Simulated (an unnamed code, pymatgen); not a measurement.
# The cell of Na₂CO₃ by four functionals, against the measured one

Na₂CO₃ in the monoclinic space group C2/m; a = 8.920 Å, b = 5.245 Å, c = 6.050 Å and β = 101.3°, as measured (doi:10.1107/S0108768103009017). The cell and the atoms were relaxed at zero pressure with four functionals in the unnamed code.

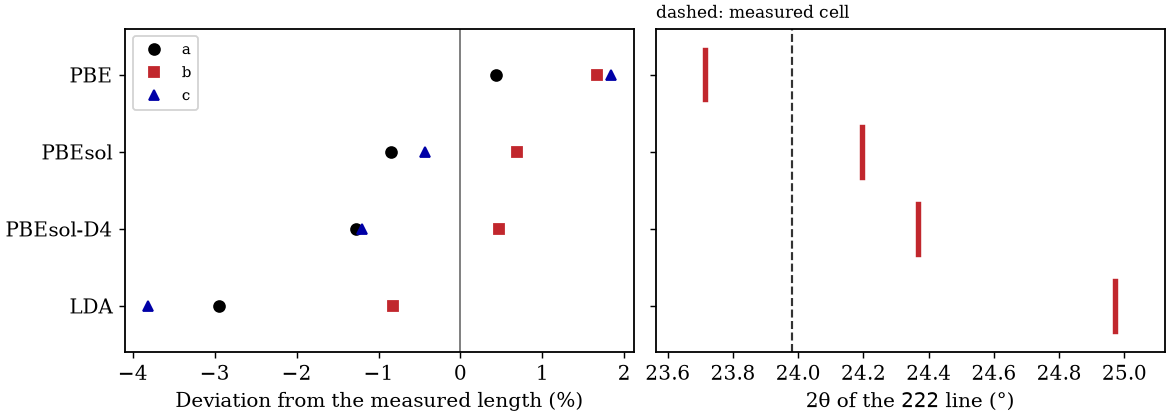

PBEsol comes closest to the measured volume (−1.1 %); LDA gives the smallest cell (−8.3 %) and PBE the largest (+3.7 %). LDA, PBEsol and PBE follow in their usual order: LDA binds most strongly, PBE least. The dispersion correction in PBEsol-D4 makes the cell's volume 1.6 % smaller than with PBEsol alone, most of all along c. In a powder pattern that matters: with Mo Kα radiation (0.7107 Å) the (222) line stands at 23.98° for the measured cell and between 23.71° and 24.97° for the computed ones. The computed cells leave out thermal expansion and zero-point motion, which usually make a real cell slightly larger; it was measured at 295 K.

| functional | a (Å) | b (Å) | c (Å) | volume (%) |
| --- | --- | --- | --- | --- |
| measured | 8.920 | 5.245 | 6.050 |  |
| LDA | 8.657 | 5.202 | 5.819 | −8.3 |
| PBEsol-D4 | 8.806 | 5.269 | 5.977 | −2.7 |
| PBEsol | 8.845 | 5.281 | 6.024 | −1.1 |
| PBE | 8.959 | 5.332 | 6.161 | +3.7 |

Measured cost of the runs behind these results (Na2CO3), all on 4 threads of Arm Neoverse V1, shared host:

| program | run | level | atoms | k-mesh | cutoff | wall time |
| --- | --- | --- | --- | --- | --- | --- |
| pymatgen | X-ray powder pattern | – | – | – | – | 2 s |
| unnamed code | cell relaxation | PBEsol | 12 | 6×6×5 | 420 eV | 58 s |
| unnamed code | cell relaxation | PBEsol-D4 | 12 | 6×6×5 | 420 eV | 58 s |
| unnamed code | cell relaxation | LDA | 12 | 6×6×5 | 420 eV | 62 s |
| unnamed code | cell relaxation | PBE | 12 | 6×6×5 | 420 eV | 76 s |
